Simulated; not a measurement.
## SiH$_{3}$O: geometry relaxation

SiH$_{3}$O, multiplicity 2, computed with UKS PBE-D4/def2-SVP.

Figures and captions count atoms from 1; the log counts them from 0 in places.

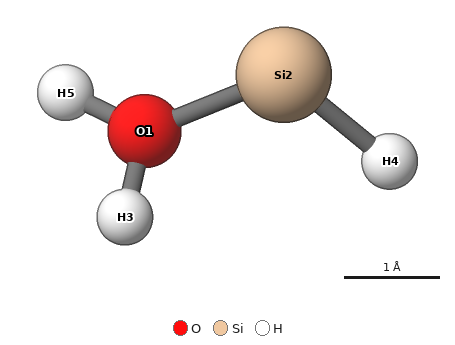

Fig. 1: The structure as given in the input (ball-and-stick view, seen on its broad side; atoms are numbered from 1 in the order of the input). Bond lengths as drawn: H–O 0.96 to 0.97 Å, H–Si 1.50 Å and O–Si 1.65 Å.

Input file:
```yaml
crystal:
  periodic: [false, false, false]
  atoms:
    - {symbol: O, position_ang: [0.617759, -0.446062, 0.826694]}
    - {symbol: Si, position_ang: [0.061966, 0.333479, -0.519970]}
    - {symbol: H, position_ang: [0.670644, -1.402424, 0.790256]}
    - {symbol: H, position_ang: [-1.242495, -0.240575, -0.978797]}
    - {symbol: H, position_ang: [1.126086, -0.172583, 1.606254]}
basis:
  gaussian: {orbitals: def2-SVP}
magnetization: {spin_polarized: true, initial_magnetization: 1}
hamiltonian: {xc: pbe, dispersion: d4}
relax: {f_tol: 0.03, max_steps: 250}
```

Hardware: 2 threads of Arm Neoverse N1, 23 GiB of memory available, shared host.

Launched with:
```bash
dft run in.yaml --threads 2 --pin off --events-out ev --progress --plain --max-ram 4352MiB
```

The program's output:
```
Functional definition: PBE
  name "PBE"
  cite "Perdew, Burke & Ernzerhof, Phys. Rev. Lett. 77, 3865 (1996) doi:10.1103/PhysRevLett.77.3865"
  parent pbe
  parameter kappa = 0.804
  parameter beta = 0.06672455060314922
  exchange = pbe_x(kappa = kappa, mu = beta*pi^2/3)
  correlation = pbe_c(beta = beta)
513 factors; their error is unknown
mean field evaluation 1: about -9955.4333 eV, gradient 3.1e1 eV
mean field evaluation 2: about -9950.7259 eV, gradient 4.8e1 eV
mean field evaluation 4: about -9959.0702 eV, gradient 1.7e0 eV
mean field evaluation 8: about -9959.0628 eV, gradient 3.0e-2 eV
mean field evaluation 16: about -9959.0628 eV, gradient 4.5e-5 eV
mean field -9959.06282571 eV, -365.9888083496 hartree, gradient 4.5e-5 eV, S^2 0.755456; 1 other end points of the search recorded, 0 dependent functions left out
the calculation of the forces begins
reference -9959.06285448 eV, -365.9888094067 hartree; 13, 12 occupied and 34, 35 virtual orbitals, 513 factors
relax step   1: F+E_penalty+E_count = -9959.11891236 eV  Δ(F+E_penalty+E_count) = +0.000e0 eV  max|allowed force component| = 5.709e0 eV/Å  Δτ_max = 0.0000 Å  (38 SCF iters, accepted)
these checks for a lower state are left out or cut short: starts, cluster_reference, orbital_swaps, neighbouring_geometries, increment
513 factors; their error is unknown
mean field -9959.94843331 eV, -366.0213538287 hartree, gradient 1.1e-5 eV, S^2 0.755160; 0 other end points of the search recorded, 0 dependent functions left out
the calculation of the forces begins
reference -9959.94846140 eV, -366.0213548610 hartree; 13, 12 occupied and 34, 35 virtual orbitals, 513 factors
relax step   2: F+E_penalty+E_count = -9960.00454013 eV  Δ(F+E_penalty+E_count) = -8.856e-1 eV  max|allowed force component| = 3.391e0 eV/Å  Δτ_max = 0.1945 Å  (33 SCF iters, accepted)
these checks for a lower state are left out or cut short: starts, cluster_reference, orbital_swaps, neighbouring_geometries, increment
513 factors; their error is unknown
mean field evaluation 32: about -9960.3897 eV, gradient 3.1e-3 eV
mean field -9960.38971070 eV, -366.0375704738 hartree, gradient 1.8e-5 eV, S^2 0.754966; 0 other end points of the search recorded, 0 dependent functions left out
the calculation of the forces begins
reference -9960.38973828 eV, -366.0375714871 hartree; 13, 12 occupied and 34, 35 virtual orbitals, 513 factors
relax step   3: F+E_penalty+E_count = -9960.44527873 eV  Δ(F+E_penalty+E_count) = -4.407e-1 eV  max|allowed force component| = 1.809e0 eV/Å  Δτ_max = 0.1347 Å  (29 SCF iters, accepted)
these checks for a lower state are left out or cut short: starts, cluster_reference, orbital_swaps, neighbouring_geometries, increment
513 factors; their error is unknown
mean field -9960.56473511 eV, -366.0440025020 hartree, gradient 2.4e-5 eV, S^2 0.754759; 0 other end points of the search recorded, 0 dependent functions left out
the calculation of the forces begins
reference -9960.56476313 eV, -366.0440035317 hartree; 13, 12 occupied and 34, 35 virtual orbitals, 513 factors
relax step   4: F+E_penalty+E_count = -9960.61964085 eV  Δ(F+E_penalty+E_count) = -1.744e-1 eV  max|allowed force component| = 4.311e-1 eV/Å  Δτ_max = 0.1990 Å  (33 SCF iters, accepted)
these checks for a lower state are left out or cut short: starts, cluster_reference, orbital_swaps, neighbouring_geometries, increment
513 factors; their error is unknown
mean field -9960.58191897 eV, -366.0446339974 hartree, gradient 2.6e-5 eV, S^2 0.754626; 0 other end points of the search recorded, 0 dependent functions left out
the calculation of the forces begins
reference -9960.58194669 eV, -366.0446350158 hartree; 13, 12 occupied and 34, 35 virtual orbitals, 513 factors
relax step   5: F+E_penalty+E_count = -9960.63771625 eV  Δ(F+E_penalty+E_count) = -1.808e-2 eV  max|allowed force component| = 6.060e-1 eV/Å  Δτ_max = 0.1509 Å  (32 SCF iters, accepted)
these checks for a lower state are left out or cut short: starts, cluster_reference, orbital_swaps, neighbouring_geometries, increment
513 factors; their error is unknown
mean field -9960.61805977 eV, -366.0459621472 hartree, gradient 1.6e-5 eV, S^2 0.754693; 0 other end points of the search recorded, 0 dependent functions left out
the calculation of the forces begins
reference -9960.61808703 eV, -366.0459631491 hartree; 13, 12 occupied and 34, 35 virtual orbitals, 513 factors
relax step   6: F+E_penalty+E_count = -9960.67368816 eV  Δ(F+E_penalty+E_count) = -3.597e-2 eV  max|allowed force component| = 2.563e-1 eV/Å  Δτ_max = 0.1983 Å  (33 SCF iters, accepted)
these checks for a lower state are left out or cut short: starts, cluster_reference, orbital_swaps, neighbouring_geometries, increment
513 factors; their error is unknown
mean field evaluation 64: about -9960.6259 eV, gradient 1.3e-4 eV
mean field -9960.62591030 eV, -366.0462506488 hartree, gradient 1.7e-5 eV, S^2 0.754644; 0 other end points of the search recorded, 0 dependent functions left out
the calculation of the forces begins
reference -9960.62593768 eV, -366.0462516551 hartree; 13, 12 occupied and 34, 35 virtual orbitals, 513 factors
relax step   7: F+E_penalty+E_count = -9960.68161683 eV  Δ(F+E_penalty+E_count) = -7.929e-3 eV  max|allowed force component| = 4.230e-2 eV/Å  Δτ_max = 0.0408 Å  (30 SCF iters, accepted)
these checks for a lower state are left out or cut short: starts, cluster_reference, orbital_swaps, neighbouring_geometries, increment
513 factors; their error is unknown
mean field -9960.62616069 eV, -366.0462598506 hartree, gradient 7.3e-6 eV, S^2 0.754640; 0 other end points of the search recorded, 0 dependent functions left out
the calculation of the forces begins
reference -9960.62618805 eV, -366.0462608558 hartree; 13, 12 occupied and 34, 35 virtual orbitals, 513 factors
relax step   8: F+E_penalty+E_count = -9960.68190656 eV  Δ(F+E_penalty+E_count) = -2.897e-4 eV  max|allowed force component| = 2.772e-2 eV/Å  Δτ_max = 0.0085 Å  (30 SCF iters, accepted)
513 factors; their error is unknown
mean field evaluation 96: about -9960.5371 eV, gradient 2.7e0 eV
```

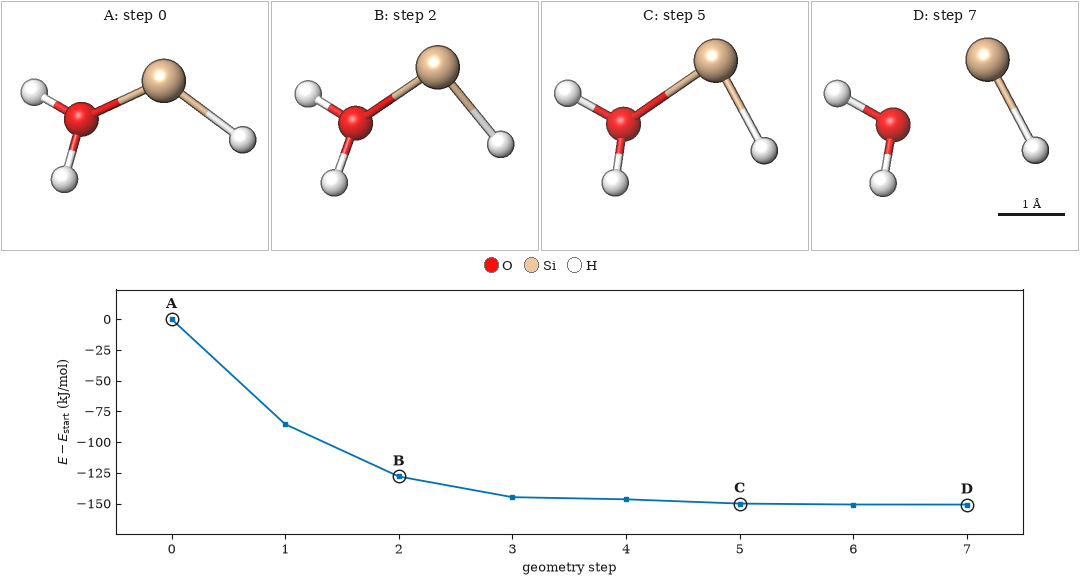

Fig. 2: Frames of the relaxation (ball-and-stick view, seen at a tilt) above the curves, on which the letters mark them (the first geometry is step 0 here and step 1 in the log).

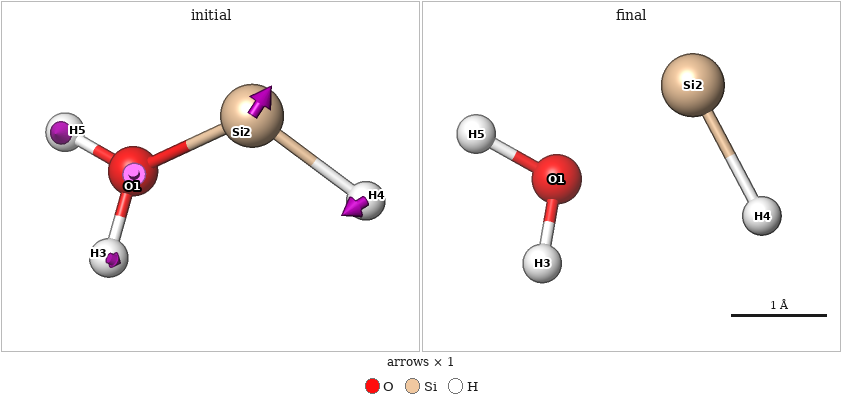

Fig. 3: Before (left) and after (right) the relaxation, at one scale (ball-and-stick view, seen at a tilt). The pink arrows give the displacements, at true length. The largest move after the best rigid fit is that of Si2, 0.38 Å. By element the largest moves are Si 0.38 Å, O 0.33 Å, H 0.32 Å. Among the contacts that change: O1–Si2 1.652 → 2.131 Å, Si2–H4 1.497 → 1.556 Å, O1–H3 0.959 → 0.978 Å, O1–H5 0.970 → 0.978 Å. The energy falls by 150.8 kJ/mol in 7 geometry steps. Largest force component: 5.7 eV/Å at the start, 0.028 eV/Å at the end. (Atoms are counted from 1 in the order of the input.)

```
mean field -9960.62616069 eV, -366.0462598506 hartree, gradient 7.3e-6 eV, S^2 0.754640; 2 other end points of the search recorded, 0 dependent functions left out
the calculation of the forces begins
reference -9960.62618805 eV, -366.0462608558 hartree; 13, 12 occupied and 34, 35 virtual orbitals, 513 factors
Total energy: -9960.68193391 eV, -366.0483094786 hartree
Atom 0 at     0.426154    -0.483054     1.103121 Å, force     0.027716     0.004147     0.018124 eV/Å
Atom 1 at    -0.006336     0.682104    -0.627658 Å, force     0.006559     0.016952    -0.006633 eV/Å
Atom 2 at     0.485910    -1.417924     0.821810 Å, force    -0.011445    -0.008196    -0.012055 eV/Å
Atom 3 at    -1.000338    -0.465605    -0.967873 Å, force    -0.007558    -0.014607    -0.000174 eV/Å
Atom 4 at     1.328569    -0.243685     1.395036 Å, force    -0.015271     0.001705     0.000738 eV/Å
Dipole moment:     0.440928    -0.601005     0.535616 e Å
```

Trajectory as extended XYZ (Å, eV, eV/Å), 8 frames, from step=1 to step=8:
```
5
Properties=species:S:1:pos:R:3:forces:R:3 step=1 energy=-9959.11891
O     0.6178   -0.4461    0.8267    0.9396  -3.2148   4.5530
Si    0.0620    0.3335   -0.5200   -0.5002   5.0356  -5.7093
H     0.6706   -1.4024    0.7903    0.1647  -1.6415   0.1262
H    -1.2425   -0.2406   -0.9788   -0.8133  -0.9792   0.5929
H     1.1261   -0.1726    1.6063    0.2092   0.7999   0.4372
5
Properties=species:S:1:pos:R:3:forces:R:3 step=2 energy=-9960.00454
O     0.5990   -0.4545    0.7933    0.9026  -2.5201   3.3913
Si    0.1663    0.4339   -0.6498   -1.0368   2.3193  -3.3211
H     0.6651   -1.4329    0.7464   -0.0333  -0.0536   0.0900
H    -1.2227   -0.3038   -0.8005    0.2854  -0.0087   0.1916
H     1.0263   -0.1708    1.6351   -0.1180   0.2631  -0.3519
5
Properties=species:S:1:pos:R:3:forces:R:3 step=3 energy=-9960.44528
O     0.5262   -0.4848    0.8373    0.6631  -1.1503   1.8090
Si    0.1672    0.5262   -0.7479   -0.6740   0.4824  -0.9857
H     0.6693   -1.4578    0.7594   -0.1195   0.3730  -0.0022
H    -1.1727   -0.3306   -0.7476    0.3031   0.2723  -0.2405
H     1.0439   -0.1812    1.6232   -0.1727   0.0226  -0.5806
5
Properties=species:S:1:pos:R:3:forces:R:3 step=4 energy=-9960.61964
O     0.5240   -0.5338    0.9703   -0.4311   0.1754   0.1298
Si    0.0600    0.5784   -0.7498    0.1376   0.2316  -0.1047
H     0.6703   -1.4858    0.8492    0.1703  -0.2427   0.0259
H    -1.2065   -0.3028   -0.9418    0.0451  -0.1172   0.1310
H     1.1861   -0.1842    1.5965    0.0780  -0.0472  -0.1819
5
Properties=species:S:1:pos:R:3:forces:R:3 step=5 energy=-9960.63772
O     0.3921   -0.5590    1.0390    0.6060   0.3262   0.2356
Si    0.0963    0.6385   -0.7338   -0.2122  -0.3869   0.1913
H     0.6449   -1.4825    0.8226   -0.0648   0.1644  -0.0719
H    -1.0962   -0.3590   -0.8581   -0.0026   0.1726  -0.2703
H     1.1968   -0.1661    1.4548   -0.3265  -0.2762  -0.0847
5
Properties=species:S:1:pos:R:3:forces:R:3 step=6 energy=-9960.67369
O     0.4229   -0.4708    1.1031   -0.0193  -0.2368   0.0937
Si   -0.0017    0.6631   -0.5896   -0.0068   0.2563  -0.2180
H     0.4642   -1.4033    0.8029    0.0204   0.0685   0.0717
H    -0.9843   -0.4781   -0.9664   -0.0297  -0.0724   0.0289
H     1.3328   -0.2390    1.3744    0.0354  -0.0155   0.0236
5
Properties=species:S:1:pos:R:3:forces:R:3 step=7 energy=-9960.68162
O     0.4240   -0.4855    1.1009    0.0423  -0.0382   0.0217
Si   -0.0006    0.6765   -0.6281    0.0103   0.0398  -0.0206
H     0.4933   -1.4213    0.8219   -0.0174   0.0266  -0.0031
H    -1.0061   -0.4596   -0.9661   -0.0181  -0.0275  -0.0039
H     1.3234   -0.2383    1.3958   -0.0171  -0.0008   0.0059
5
Properties=species:S:1:pos:R:3:forces:R:3 step=8 energy=-9960.68191
O     0.4262   -0.4831    1.1031    0.0277   0.0041   0.0181
Si   -0.0063    0.6821   -0.6277    0.0066   0.0170  -0.0066
H     0.4859   -1.4179    0.8218   -0.0114  -0.0082  -0.0121
H    -1.0003   -0.4656   -0.9679   -0.0076  -0.0146  -0.0002
H     1.3286   -0.2437    1.3950   -0.0153   0.0017   0.0007
```

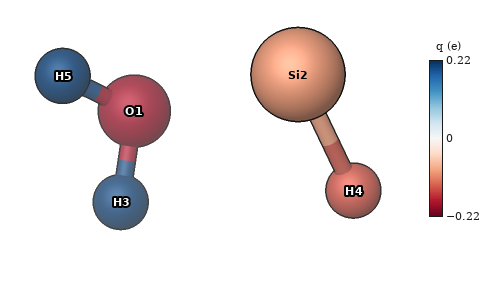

Fig. 4: Mulliken charges, as the colour of each atom (ball-and-stick view, seen at a tilt; atoms are numbered from 1 in the order of the input). By element: O −0.19, Si −0.09 and H −0.14 to +0.21 e.

Results in brief:

- outcome: converged
- total energy: −9960.6819 eV
- mean-field energy: −9960.6262 eV
- dispersion energy: −0.0557 eV
- ⟨S²⟩: 0.755
- SCF solution under orbital rotations: stable
- largest force (length of the vector) at the end: 0.033 eV/Å
- dipole moment: 4.41 D
- wall time: 11 s (CPU time 19 s)
- peak memory: 0.11 GiB
